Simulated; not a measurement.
# MnPt₃: exchange against distance

MnPt₃ (space group Pm3̄m, No. 221), with a = 3.900 Å. The couplings belong to the ferromagnetic state, computed with PBEsol (a plane-wave cutoff of 420 eV and 10 × 10 × 10 k-points); the moments are 3.72 μB on Mn, counted near the atoms alone. They come from small turns of the moments, whose directions were held while everything else could respond. J is defined by E = −Σ J(ij) e(i)·e(j), with unit vectors along the moments and each pair counted twice, so positive values favour parallel moments.

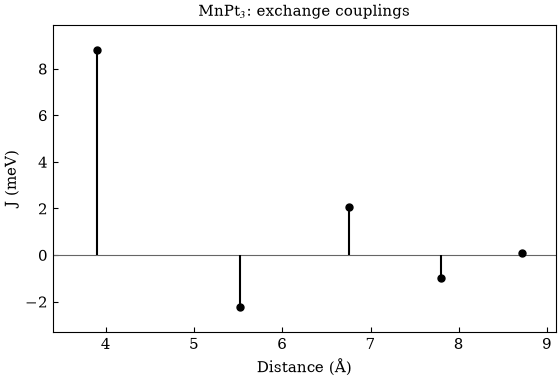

The strongest coupling, 8.80 meV, joins Mn–Mn pairs 3.90 Å apart (6 neighbours) and favours parallel moments. The next strongest, −2.22 meV at 5.52 Å, favours antiparallel moments. No pair farther apart than 7.80 Å has more than a tenth of the largest coupling. Not all pairs are satisfied: 31 % of the summed |J| works against the order that the crystal takes in this run. As a check, the couplings were set against total energies of other collinear orders: the costliest of the three lies 165.5 meV a magnetic atom above this state in self-consistent runs, and 140.0 meV by the couplings. This is the order of the calculation; it isn't set against experiment here.

What the underlying runs cost (PBEsol, spin-polarised, MnPt3, cutoff 420 eV), all on 4 threads of Intel Xeon 6975P-C (Granite Rapids), shared host:

| run | atoms | k-mesh | wall time |
| --- | --- | --- | --- |
| SCF | 8 | 5×10×10 | 3 s |
| SCF | 8 | 10×5×10 | 7.4 s |
| SCF | 8 | 10×10×5 | 7 s |
| SCF, exchange couplings and bands, from a saved state | 4 | 10×10×10 | 81 s |

Each time is that of one step. Some steps read the files of earlier runs, which need not all be listed here.
